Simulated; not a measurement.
# From density of states to photoemission: WI₂O₂

WI₂O₂, orthorhombic, space group Immm (No. 71); a = 3.748 Å, b = 3.905 Å and c = 16.628 Å. Calculated with the PBEsol functional (a plane-wave cutoff of 420 eV and 10 × 10 × 10 k-points); the density of states was taken on 14 × 14 × 14 k-points. Each shell's density of states is weighted with its atomic cross section and its angular factor (linearly polarised light, analyser at 30°) and broadened (Gaussian of 0.3 eV, Lorentzian of 0.05 eV growing by 0.08 eV per eV of depth).

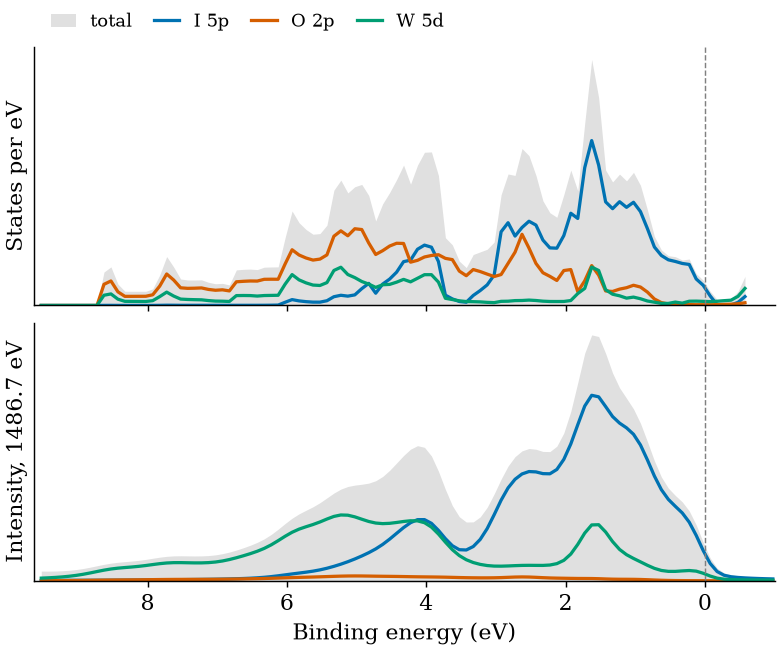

Of the filled states in the plot 39 % are O 2p, but they give 3 % of the intensity that these states yield at 1486.7 eV, since their cross section per electron is small. In the plot the spectrum peaks at 1.6 eV (I 5p, 75 %) and 4.1 eV (I 5p, 46 %). Another strong line lies outside the plot: I 5s at 12.1 eV. Deeper filled states (mostly O 2s, near 18.7 eV) aren't shown.

The levels are Kohn–Sham ones, so measured peaks can lie elsewhere, and satellites and background are missing. Counted by oxidation states this would be a semiconductor: PBEsol makes gaps too small and may have closed this one. The run has no spin–orbit coupling, which matters for W and I.

Run time: 11 s on 4 threads of AMD EPYC 9B45 (Zen 5), shared host (SCF, fields at the nuclei and DOS, PBEsol, WI2O2, 5 atoms, k-mesh 10×10×10, cutoff 420 eV, dense mesh 14×14×14).
